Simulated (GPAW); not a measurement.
CsBr (Pm-3m), treated twice.

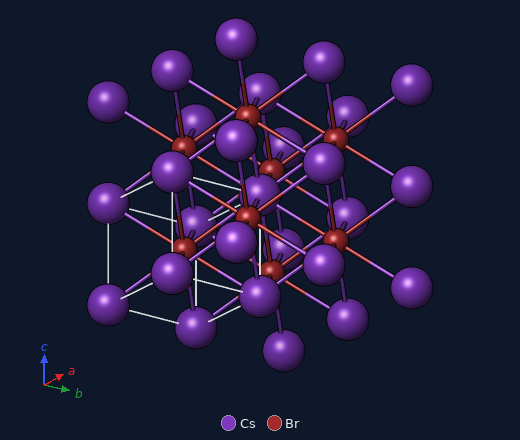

The structure (caesium purple, bromine red). 2×2×2 cells are drawn. Some periodic images of atoms are drawn too.

The database entry behind the starting cell differs from later determinations by our own check (0.1 to 0.3 % short, probably kX units), so it need not match the best structure at ambient conditions.

```
Cs Br
1.0
     4.28600    0.00000    0.00000
     0.00000    4.28600    0.00000
     0.00000    0.00000    4.28600
Cs Br
1 1
Direct
  0.00000 0.00000 0.00000
  0.50000 0.50000 0.50000
```

The cell and positions come from the Crystallography Open Database and are kept as given unless a step says otherwise. Spin-orbit coupling is left out unless a run names it.

The first (GPAW, G0W0 on LDA, PAW, 4×4×4 mesh, 127 bands, screening to 80 eV, Godby-Needs plasmon pole) moved the gap on the mesh from 4.14 eV to 6.44 eV.

What gap does the second give (GPAW, G0W0 with rALDA vertex on LDA, PAW, 4×4×4 mesh, 59 bands, screening to 48 eV, Godby-Needs plasmon pole)?

6.51 eV, that is +0.07 eV from the first. 

These stock PAW sets were not made for GW; the filled d or f shell of Br lies in the frozen core, which bears on start and correction.

In the G0W0 with rALDA vertex run levels were corrected at 1 k point alone, so a gap called «on the mesh» is the least over those, and an edge elsewhere would be missed.

Wall times in the study that this comes from, which may hold more runs than are used here (GPAW, LDA, CsBr, 2 atoms, k-mesh 4×4×4, cutoff 450 eV), all on 4 MPI ranks of Arm Neoverse V1, shared host:

| run | bands | screening cutoff | frequencies | wall time |
| --- | --- | --- | --- | --- |
| states at fixed density | 137 | – | – | 20 s |
| GW | 127 | 80 eV | plasmon pole | 1.9 min |
| GW | 59 | 48 eV | plasmon pole | 31 s |

Each time is that of one step. Some steps read the files of earlier runs, which need not all be listed here.

[Paths, hosts, dates, memory and timing lines, banners, echoed tables and standing remarks are left out of the program output.]

[Logs are printed without paths, hosts, clocks, repeated set-up lines and the standing remarks that a program may print on its own settings, such as how far it seeks lower states.]

[Runs of the session that timed out or met a known fault of the program may be left out.]

[Hosts, paths, dates, database ids (printed as entryN), source tags and the programs' standing remarks are cut or masked in the printed files.]
